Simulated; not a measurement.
**Geometry relaxation, with input and output: ThIr$_{3}$B$_{2}$**

ThIr$_{3}$B$_{2}$ (P6/mmm, 6 atoms in the cell), computed with DFT revPBE + D4, scalar-relativistic, plane waves, PAW, no spin polarisation.

The structure derives from an entry of the Crystallography Open Database. It belongs to a series of runs on one base structure; here: volume 13.396 Å³/atom.

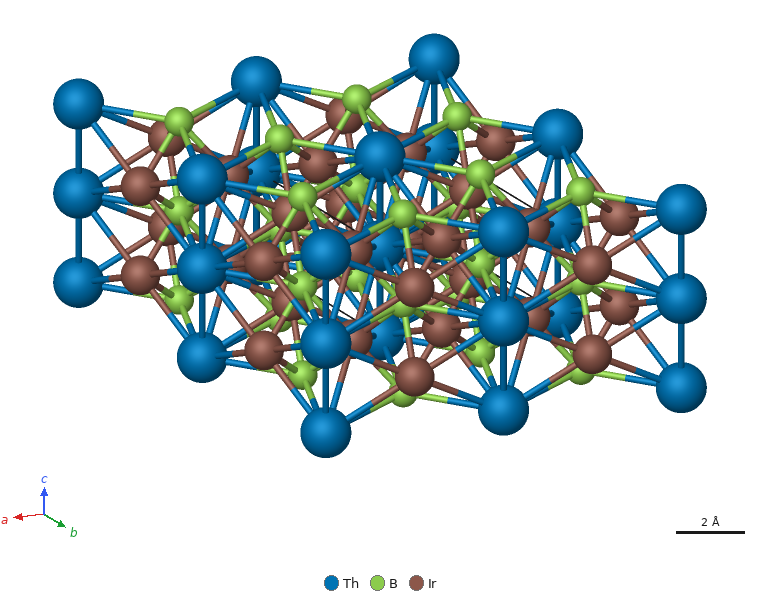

*The input geometry (ball-and-stick view of the cell of the calculation, repeated 2 × 2 × 2, seen at an oblique angle).*

Input:
```yaml
crystal:
  lattice:
    - [5.3948365605, 1.0e-10, 0.0]
    - [-2.6974182803, 4.6720655106, 0.0]
    - [0.0, 0.0, 3.188979549]
  atoms:
    - { symbol: Th, position: [0.0, 0.0, 0.0] }
    - { symbol: B, position: [0.3333333333, 0.6666666667, 0.0] }
    - { symbol: B, position: [0.6666666667, 0.3333333333, 0.0] }
    - { symbol: Ir, position: [0.5, 0.0, 0.5] }
    - { symbol: Ir, position: [0.5, 0.5, 0.5] }
    - { symbol: Ir, position: [0.0, 0.5, 0.5] }
basis:
  ecutwfc: 420
  ecutrho_ratio: 4
kpoints:
  mp_grid: { grid: [6, 6, 8] }
hamiltonian:
  xc: revpbe
  dispersion: d4
scf:
  occupations: { method: gaussian, width: 0.05 }
output:
  forces: true
  stress: true
  eigenvalues: true
relax:
  f_tol: 0.04
  max_steps: 40
  cell: { stress_tol: 0.4, fix: [volume] }
```

Hardware: 8 threads of Arm Neoverse V1, 24 GiB of memory available, shared host.

Run as:
```bash
dft run input.yaml --threads 8 --pin off --max-ram 12288MiB --backend cpu --events-out ev --progress --plain --runs-dir out
```

The program's output:
```
Engine: dft, aarch64-unknown-linux-gnu
Pseudopotentials: kind: paw
Pseudopotential: Th, paw, valence charge 12, recommended cutoff 420 eV (normal), Th.paw
Pseudopotential: B, paw, valence charge 3, recommended cutoff 420 eV (normal), B.paw
Pseudopotential: Ir, paw, valence charge 17, recommended cutoff 420 eV (normal), Ir.paw
Functional definition: revPBE
  parameter kappa = 1.245
  parameter beta = 0.06672455060314922
  exchange = pbe_x(kappa = kappa, mu = beta*pi^2/3)
  correlation = pbe_c(beta = beta)
Crystal: 6 atoms, lattice volume = 80.378 Å³
Basis set: ecut = 420 eV, 1577 PW (Γ), exchange–correlation on 80×80×48 points (8 copies of the dense FFT grid, shifted against one another)
Bands: 42, of which v1, the nominal top of the filled ones, is band 35 counted from 1 (34 counted from 0)
Symmetry: 24 space group operations
Space group: P6/mmm (ITA 191), of the structure as read, at distance tolerance 4.3e-5 Å
k-points: 35 of 288
Non-local potential: Th, projectors of the file, l = 0: 3, l = 1: 2, l = 2: 2, l = 3: 3
Non-local potential: B, projectors of the file, l = 0: 2, l = 1: 2, l = 2: 1
Non-local potential: Ir, projectors of the file, l = 0: 3, l = 1: 2, l = 2: 2, l = 3: 1
PAW form: soft (Blöchl's): semilocal exchange-correlation on the pseudo side does not see the compensation charge
PAW frozen core: Th, regenerated for the run's functional, and the local potential with it (the file was generated under x = pbe(κ = 0.804, μ = 0.2195149727645171), c = pbe(β = 0.06672455060314922))
PAW frozen core: B, regenerated for the run's functional, and the local potential with it (the file was generated under x = pbe(κ = 0.804, μ = 0.2195149727645171), c = pbe(β = 0.06672455060314922))
PAW frozen core: Ir, regenerated for the run's functional, and the local potential with it (the file was generated under x = pbe(κ = 0.804, μ = 0.2195149727645171), c = pbe(β = 0.06672455060314922))
PAW one-centre angular grid: Th, 590 points (default); XC on 64 Gauss nodes
PAW one-centre angular grid: B, 110 points (default); XC on 64 Gauss nodes
PAW one-centre angular grid: Ir, 590 points (default); XC on 64 Gauss nodes
Initial density: superposition of atomic densities (neutral atoms: chi_scale 0, normalization atom), corrected by the library's trained network
Initial wavefunctions: pseudopotential atomic-orbital guess
Functional: x = revpbe(κ = 1.245, μ = 0.2195149727645171), c = pbe(β = 0.06672455060314922)
SCF iter   1: F=—  HF=-49405.073898 eV  |F-HF|=—  |Δ(HF+E_count)|=         —  Δρ=4.23e-3  dr2=7.94e-3  ethr=1.77e-3  ⟨swp⟩=4.6  Hψ=5078  notcnv=0  defer=1
preconditioner: auto → Kerker (q_TF=auto, 2.660 Å⁻¹)  [metal: Δε(μ)=0.005 eV  Ē_g=8.291 eV  σ=0.050 eV  W_gap=0.05  n_scr=26 (ndim 8)  ℏωp=27.2 eV  f_vac=0.000  D(μ)=3.39/eV (n_scr^D=32)]
SCF iter   2: F=—  HF=-49405.075249 eV  |F-HF|=—  |Δ(HF+E_count)|=   1.35e-3  Δρ=2.29e-3  dr2=2.36e-3  ethr=1.15e-5  ⟨swp⟩=2.2  Hψ=2522  notcnv=0  defer=2
SCF iter   3: F=—  HF=-49405.075580 eV  |F-HF|=—  |Δ(HF+E_count)|=   3.31e-4  Δρ=3.20e-4  dr2=6.63e-5  ethr=3.43e-6  ⟨swp⟩=2.0  Hψ=2053  notcnv=0  defer=2
SCF iter   4: F=—  HF=-49405.075569 eV  |F-HF|=—  |Δ(HF+E_count)|=   1.09e-5  Δρ=8.73e-5  dr2=7.31e-6  ethr=9.61e-8  ⟨swp⟩=2.0  Hψ=2140  notcnv=0  defer=2
SCF iter   5: F=—  HF=-49405.075567 eV  |F-HF|=—  |Δ(HF+E_count)|=   1.53e-6  Δρ=1.86e-5  dr2=3.24e-7  ethr=1.06e-8  ⟨swp⟩=2.0  Hψ=2120  notcnv=0  defer=2
SCF iter   6: F=-49405.075567 eV  HF=-49405.075567 eV  |F-HF|=4.80e-10  |Δ(HF+E_count)|=   2.96e-8  Δρ=2.88e-6  dr2=5.30e-9  ethr=1.45e-10  ⟨swp⟩=9.4  Hψ=5938  notcnv=0
SCF 1 converged in 6 iterations: F = -49405.075567 eV  dr2 = 5.30e-9
  greatest PAW one-centre occupation: 1.000 electrons in one spin orbital (limit 2), on the Ir atom at site 4 (counted from 0), in its partial waves of l = 0
relax step   1: F+E_penalty+E_count = -49405.07556741 eV  Δ(F+E_penalty+E_count) = +0.000e0 eV  max|allowed force component| = 2.035e-16 eV/Å  Δτ_max = 0.0000 Å  P = +4.203 GPa  Ω = 80.378 Å³  fix = [volume]  reactions: volume +4.203 GPa  (6 SCF iters, dr2 threshold 1.00e-7 eV, accepted)
Basis set: ecut = 420 eV, 1589 PW (Γ), exchange–correlation on 80×80×48 points (8 copies of the dense FFT grid, shifted against one another)
Initial density: handed on by an earlier stage of this run
Initial wavefunctions: those handed on with the density
iter 1 solved again at ethr=1.03e-6 eV; its pass at ethr=3.10e-3 eV (dr2=7.09e-4 eV) is discarded
SCF iter   1: F=—  HF=-49405.075786 eV  |F-HF|=—  |Δ(HF+E_count)|=         —  Δρ=6.40e-4  dr2=6.95e-4  ethr=1.03e-6  ⟨swp⟩=3.0  Hψ=7377  notcnv=0
preconditioner: auto → Kerker (q_TF=auto, 2.660 Å⁻¹)  [metal: Δε(μ)=0.010 eV  Ē_g=8.287 eV  σ=0.050 eV  W_gap=0.11  n_scr=26 (ndim 8)  ℏωp=27.2 eV  f_vac=0.000  D(μ)=3.25/eV (n_scr^D=32)]
SCF iter   2: F=—  HF=-49405.075703 eV  |F-HF|=—  |Δ(HF+E_count)|=   8.36e-5  Δρ=3.00e-4  dr2=1.35e-4  ethr=1.01e-6  ⟨swp⟩=1.1  Hψ=1472  notcnv=0
SCF iter   3: F=—  HF=-49405.075665 eV  |F-HF|=—  |Δ(HF+E_count)|=   3.80e-5  Δρ=6.19e-5  dr2=4.45e-6  ethr=1.96e-7  ⟨swp⟩=1.7  Hψ=1703  notcnv=0
iter 4 did not close the SCF: its close was put off for the readings that it lacked (scf_convergence_deferred on its scf_iter line)
SCF iter   4: F=-49405.075664 eV  HF=-49405.075664 eV  |F-HF|=1.57e-8  |Δ(HF+E_count)|=   9.88e-7  Δρ=1.15e-5  dr2=8.31e-8  ethr=6.45e-9  ⟨swp⟩=1.9  Hψ=1958  notcnv=0
iter 5 did not close the SCF: its close was put off for the readings that it lacked (scf_convergence_deferred on its scf_iter line)
SCF iter   5: F=-49405.075664 eV  HF=-49405.075664 eV  |F-HF|=1.24e-10  |Δ(HF+E_count)|=   3.73e-9  Δρ=2.15e-6  dr2=2.94e-9  ethr=1.20e-10  ⟨swp⟩=2.1  Hψ=2198  notcnv=0
SCF iter   6: F=-49405.075664 eV  HF=-49405.075664 eV  |F-HF|=3.64e-11  |Δ(HF+E_count)|=  4.44e-10  Δρ=4.35e-7  dr2=1.70e-10  ethr=4.27e-12  ⟨swp⟩=1.3  Hψ=3906  notcnv=0
SCF 2 converged in 6 iterations: F = -49405.075664 eV  dr2 = 1.70e-10
relax step   2: F+E_penalty+E_count = -49405.07566376 eV  Δ(F+E_penalty+E_count) = -9.635e-5 eV  max|allowed force component| = 1.434e-16 eV/Å  Δτ_max = 0.0000 Å  P = +4.131 GPa  Ω = 80.378 Å³  energy of the carried Pulay correction = -1.132e-5 eV  fix = [volume]  reactions: volume +4.131 GPa  (6 SCF iters, dr2 threshold 5.27e-7 eV, accepted)
Initial wavefunctions: pseudopotential atomic-orbital guess (no wavefunctions were taken with the density)
iter 1 solved again at ethr=1.08e-7 eV; its pass at ethr=3.10e-3 eV (dr2=7.42e-5 eV) is discarded
SCF iter   1: F=—  HF=-49405.075694 eV  |F-HF|=—  |Δ(HF+E_count)|=         —  Δρ=4.93e-5  dr2=4.54e-8  ethr=1.08e-7  ⟨swp⟩=4.0  Hψ=8979  notcnv=0
preconditioner: auto → Kerker (q_TF=auto, 2.660 Å⁻¹)  [metal: Δε(μ)=0.010 eV  Ē_g=8.290 eV  σ=0.050 eV  W_gap=0.11  n_scr=26 (ndim 8)  ℏωp=27.2 eV  f_vac=0.000  D(μ)=3.23/eV (n_scr^D=32)]
SCF iter   2: F=—  HF=-49405.075684 eV  |F-HF|=—  |Δ(HF+E_count)|=   9.71e-6  Δρ=2.51e-5  dr2=1.16e-8  ethr=6.58e-11  ⟨swp⟩=2.9  Hψ=3198  notcnv=0
iter 3 did not close the SCF: its close was put off for the readings that it lacked (scf_convergence_deferred on its scf_iter line)
SCF iter   3: F=-49405.075685 eV  HF=-49405.075685 eV  |F-HF|=3.13e-10  |Δ(HF+E_count)|=   1.22e-6  Δρ=5.52e-7  dr2=6.71e-11  ethr=1.69e-11  ⟨swp⟩=1.0  Hψ=1470  notcnv=0
iter 4 did not close the SCF: its close was put off for the readings that it lacked (scf_convergence_deferred on its scf_iter line)
SCF iter   4: F=-49405.075685 eV  HF=-49405.075685 eV  |F-HF|=7.28e-12  |Δ(HF+E_count)|=  3.20e-10  Δρ=1.50e-7  dr2=1.11e-11  ethr=1.00e-12  ⟨swp⟩=1.1  Hψ=1475  notcnv=0
iter 5 did not close the SCF: its close was put off for the readings that it lacked (scf_convergence_deferred on its scf_iter line)
SCF iter   5: F=-49405.075685 eV  HF=-49405.075685 eV  |F-HF|=7.28e-12  |Δ(HF+E_count)|=  7.28e-12  Δρ=3.23e-8  dr2=7.65e-13  ethr=1.00e-12  ⟨swp⟩=1.0  Hψ=1470  notcnv=0
iter 6 did not close the SCF: its close was put off for the readings that it lacked (scf_convergence_deferred on its scf_iter line)
SCF iter   6: F=-49405.075685 eV  HF=-49405.075685 eV  |F-HF|=7.28e-12  |Δ(HF+E_count)|=    0.00e0  Δρ=9.69e-9  dr2=8.35e-14  ethr=1.00e-12  ⟨swp⟩=1.0  Hψ=1470  notcnv=0
SCF iter   7: F=-49405.075685 eV  HF=-49405.075685 eV  |F-HF|=7.28e-12  |Δ(HF+E_count)|=  1.46e-11  Δρ=2.14e-9  dr2=4.75e-15  ethr=1.00e-12  ⟨swp⟩=1.1  Hψ=3082  notcnv=0
SCF 3 converged in 7 iterations: F = -49405.075685 eV  dr2 = 4.75e-15
  greatest PAW one-centre occupation: 1.000 electrons in one spin orbital (limit 2), on the Ir atom at site 5 (counted from 0), in its partial waves of l = 0
relax step   3: F+E_penalty+E_count = -49405.07568541 eV  Δ(F+E_penalty+E_count) = -2.165e-5 eV  max|allowed force component| = 1.342e-16 eV/Å  Δτ_max = 0.0000 Å  P = +4.130 GPa  Ω = 80.378 Å³  fix = [volume]  reactions: volume +4.130 GPa  stress off target by 3.53e-1 GPa on what of the cell is left free  SCF on the basis re-selected at this cell (its energy is not comparable with the rows above)  (7 SCF iters)
```

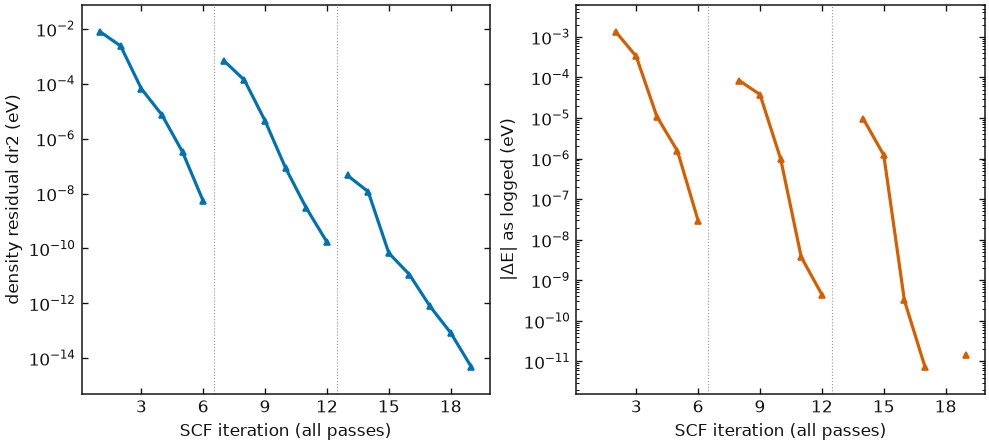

*Convergence of the self-consistent field: density residual dr2 and size of the energy change against the SCF iteration. The dotted lines part the SCF passes of the relaxation: geometry steps, rejected trials and re-solves on a re-selected basis.*

The passes take 6, 6 and 7 iterations.

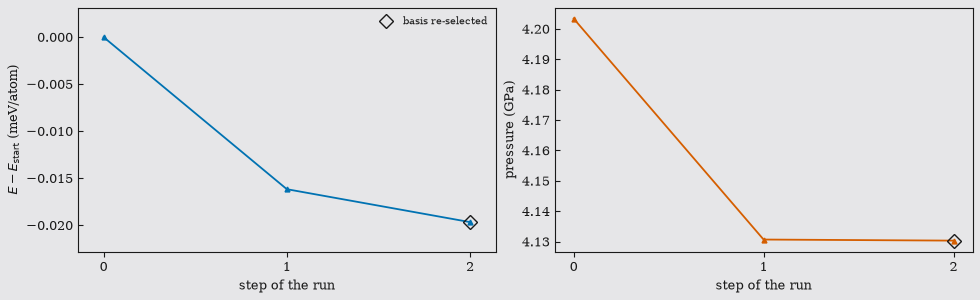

*Progress of the relaxation, step by step (the first geometry is step 0 here and step 1 in the log).*

After 1 geometry step the energy has fallen by next to nothing (0.0 meV per atom). All forces vanish by symmetry, so only the cell relaxes. Pressure: 4.20 GPa at the start and 4.13 GPa at the end. No atom moves by more than 0.005 Å relative to the cell. Distances before and after: Th1–Th1 3.189 → 3.180 Å, Th1–B2 3.115 → 3.119 Å. The space group stays P6/mmm (No. 191). A last SCF at the same geometry on a re-selected plane-wave basis shifts the energy by next to nothing (0.0 meV per atom). (Atoms are counted from 1 in the order of the input.)

```
basis re-selected at this cell: Δ(F+E_penalty+E_count) = -2.165e-5 eV, ΔP = -0.000 GPa vs the last step (what re-selecting the basis moved, of the pressure what is left beyond the Pulay correction that the steps carried, after the strain that the cell walked since its last selection, with what the two solves' SCF thresholds leave and, on support functions, any second-order correction that the steps lacked; it is no measure of the basis error at this ecutwfc). This SCF's stress stands 3.53e-1 GPa from its target on what of the cell is left free (relax.cell.stress_tol is 4.00e-1 GPa) and its largest allowed force component is 1.34e-16 eV/Å (relax.f_tol is 4.00e-2 eV/Å): within both
SCF converged after 7 iterations
Free energy (F): -49405.075685 eV
Harris-Foulkes:  -49405.075685 eV  (|F-HF|=7.28e-12)
Internal energy: -49405.071645 eV  (E = F + TS)
E sigma→0 (E₀):  -49405.073665 eV
Entropy (-TS):   -0.004040 eV (-0.673 meV/atom)
Fermi energy:    22.099555 eV
--- Per-component energies (eV) ---
  E_band       = -274.805785
  E_kinetic    = 2204.438009
  E_local      = -4666.478888  (includes V_loc(G=0)·N_el)
  E_nonlocal   = 398.029441
  E_hartree    = 1849.117993
  E_xc         = -1264.041503
  E_vxc        = -1162.260783  (∫ρ·V_xc dr)
  E_paw        = -39920.058652  (= ΣΔE_a)
  E_vpaw       = -746.769724  (= ΣTr[D̂ρ^β])
  E_aug_tail   = 0.000172  (compensation charges beyond the density's cutoff)
  E_ewald      = -7999.490220
  E_disp       = -6.473799  (pairwise vdW)
  E_core_change = -0.114198  (= ΣΔE_core)
  E_smearing   = -0.004040  (= −TS)
  E_closure    = -0.000000  (closes the sum)
  Σ components = -49405.075685   (vs F -49405.075685, Δ=0.00e0)
--- Forces (eV/Å), atoms counted from 1 ---
  atom   1  Th     0.00000000    -0.00000000     0.00000000
  atom   2  B      0.00000000     0.00000000    -0.00000000
  atom   3  B      0.00000000    -0.00000000     0.00000000
  atom   4  Ir     0.00000000     0.00000000     0.00000000
  atom   5  Ir    -0.00000000     0.00000000     0.00000000
  atom   6  Ir    -0.00000000    -0.00000000     0.00000000
  max |Σ_I F_I| component: 2.78e-17 eV/Å
--- Stress (GPa, compression-positive) ---
        3.953635       0.000000      -0.000000
        0.000000       3.953635       0.000000
       -0.000000       0.000000       4.483746
  P = ⅓ Tr σ = 4.1303 GPa (41.303 kbar)
--- Band table (eV; the first three rows and the last of 35) ---
  k-point 0: bands = ["-70.5321", "-70.4952", "-70.4952", "-28.0501", "-27.6045", "-27.6045", "-27.4189", "-27.3456", "-27.3456", "-27.2583", "-27.2583", "-27.1304", "-17.1668", "4.5656", "4.5656", "6.1779", "9.6223", "14.0605", "14.0605", "15.0275", "15.0362", "15.3751", "15.9575", "16.9145", "16.9145", "18.3753", "18.3753", "19.8903", "19.8903", "20.8298", "20.8298", "21.0071", "21.4284", "21.4284", "21.9848", "22.3830", "23.2834", "23.3312", "23.3312", "24.5011", "24.7230", "24.7230"]
  k-point 1: bands = ["-70.5318", "-70.4949", "-70.4949", "-28.0488", "-27.6032", "-27.6032", "-27.4317", "-27.3573", "-27.3573", "-27.2573", "-27.2573", "-27.1296", "-17.1249", "4.6126", "4.6126", "5.5666", "9.8967", "13.7701", "14.3553", "14.3553", "15.3227", "16.4182", "16.4571", "17.0472", "17.0472", "17.9159", "17.9159", "19.9317", "19.9317", "20.3433", "20.3433", "20.7519", "21.6843", "22.0920", "22.0920", "22.8035", "23.2897", "23.4417", "23.4417", "24.4755", "24.4755", "24.7235"]
  k-point 2: bands = ["-70.5310", "-70.4941", "-70.4941", "-28.0454", "-27.5999", "-27.5999", "-27.4624", "-27.3855", "-27.3855", "-27.2549", "-27.2549", "-27.1276", "-17.0216", "4.3489", "4.7279", "4.7279", "10.6339", "12.7758", "15.0597", "15.1240", "15.1240", "17.1530", "17.1530", "17.3130", "17.4559", "17.4559", "17.7293", "19.8770", "19.8770", "20.0340", "20.0340", "20.2423", "21.1038", "21.6860", "21.6860", "23.3052", "23.6690", "23.7373", "23.7373", "24.4797", "24.4797", "24.9995"]
  k-point 34: bands = ["-70.5115", "-70.5115", "-70.4930", "-27.7871", "-27.7871", "-27.5057", "-27.4652", "-27.4652", "-27.4254", "-27.3448", "-27.2245", "-27.2245", "-16.8736", "3.0852", "4.9479", "4.9479", "12.9164", "12.9164", "14.4881", "14.4881", "15.8537", "16.7092", "16.7092", "17.3563", "17.3829", "17.5262", "17.5262", "19.5819", "19.5819", "20.0612", "20.0612", "20.1780", "21.0925", "21.0925", "21.2883", "21.4997", "22.6742", "24.0915", "24.0915", "24.6916", "24.9875", "25.5186"]
--- Relaxed structure (2 steps of the walk, 2 accepted, 1 SCFs on fresh bases) ---
  F+E_penalty+E_count = -49405.07568541 eV   max|allowed force component| = 1.342e-16 eV/Å   (the final SCF, on the basis selected at the relaxed cell)
  cell:  # Å, volume = 80.3783 Å³
    - [5.402283942458266, 7.89763406412662e-11, -1.376143644374684e-19]
    - [-2.7011419712975284, 4.67851513258612, 6.88071822204762e-20]
    - [-8.134618888239781e-20, -1.8975124746920223e-34, 3.1801931990352545]
  atoms:
    - { symbol: Th, position: [4.4507947457939215e-35, -5.4390452361779175e-36, -8.387958152245366e-37] }
    - { symbol: B, position: [0.3333333333333333, 0.6666666666666666, 1.0765431686506477e-34] }
    - { symbol: B, position: [0.6666666666666669, 0.33333333333333337, -1.1435209044799213e-34] }
    - { symbol: Ir, position: [0.5000000000000001, -1.615714205778254e-27, 0.5000000000000001] }
    - { symbol: Ir, position: [0.5, 0.5, 0.5000000000000001] }
    - { symbol: Ir, position: [7.52887017307493e-21, 0.5, 0.5000000000000001] }
```

Trajectory as extended XYZ (Å, eV, eV/Å), 3 frames, from step=1 to step=3:
```
6
Lattice="5.3948 0.0000 0.0000 -2.6974 4.6721 0.0000 0.0000 0.0000 3.1890" Properties=species:S:1:pos:R:3:forces:R:3 step=1 energy=-49405.07557 pressure_GPa=4.20
Th    0.0000    0.0000    0.0000    0.0000   0.0000   0.0000
B     0.0000    3.1147    0.0000    0.0000   0.0000   0.0000
B     2.6974    1.5574    0.0000    0.0000   0.0000   0.0000
Ir    2.6974    0.0000    1.5945    0.0000   0.0000   0.0000
Ir    1.3487    2.3360    1.5945    0.0000   0.0000   0.0000
Ir   -1.3487    2.3360    1.5945    0.0000   0.0000   0.0000
6
Lattice="5.4023 0.0000 0.0000 -2.7011 4.6785 0.0000 0.0000 0.0000 3.1802" Properties=species:S:1:pos:R:3:forces:R:3 step=2 energy=-49405.07566 pressure_GPa=4.13
Th    0.0000    0.0000    0.0000    0.0000   0.0000   0.0000
B     0.0000    3.1190    0.0000    0.0000   0.0000   0.0000
B     2.7011    1.5595    0.0000    0.0000   0.0000   0.0000
Ir    2.7011    0.0000    1.5901    0.0000   0.0000   0.0000
Ir    1.3506    2.3393    1.5901    0.0000   0.0000   0.0000
Ir   -1.3506    2.3393    1.5901    0.0000   0.0000   0.0000
6
Lattice="5.4023 0.0000 0.0000 -2.7011 4.6785 0.0000 0.0000 0.0000 3.1802" Properties=species:S:1:pos:R:3:forces:R:3 step=3 energy=-49405.07569 pressure_GPa=4.13
Th    0.0000    0.0000    0.0000    0.0000   0.0000   0.0000
B     0.0000    3.1190    0.0000    0.0000   0.0000   0.0000
B     2.7011    1.5595    0.0000    0.0000   0.0000   0.0000
Ir    2.7011    0.0000    1.5901    0.0000   0.0000   0.0000
Ir    1.3506    2.3393    1.5901    0.0000   0.0000   0.0000
Ir   -1.3506    2.3393    1.5901    0.0000   0.0000   0.0000
```

Results in brief:

| quantity | value |
| --- | --- |
| outcome | converged |
| space group (tolerance 0.01 Å) | P6/mmm (191) |
| electrons treated | 69 |
| free energy | −49405.0757 eV |
| dispersion energy | −6.4738 eV |
| Fermi energy | 22.100 eV |
| gap on the k-point mesh | none (metallic) |
| pressure | 4.13 GPa |
| final volume | 80.38 Å³ |
| largest force (length of the vector) at the end | under 0.001 eV/Å |
| final cell | a = 5.402 Å, b = 5.402 Å, c = 3.180 Å, α = 90.00°, β = 90.00°, γ = 120.00° |
| wall time | 4 s (CPU time 27 s) |
| peak memory | 0.58 GiB |

Remarks:

Spin–orbit coupling is left out, which matters for Ir and Th.
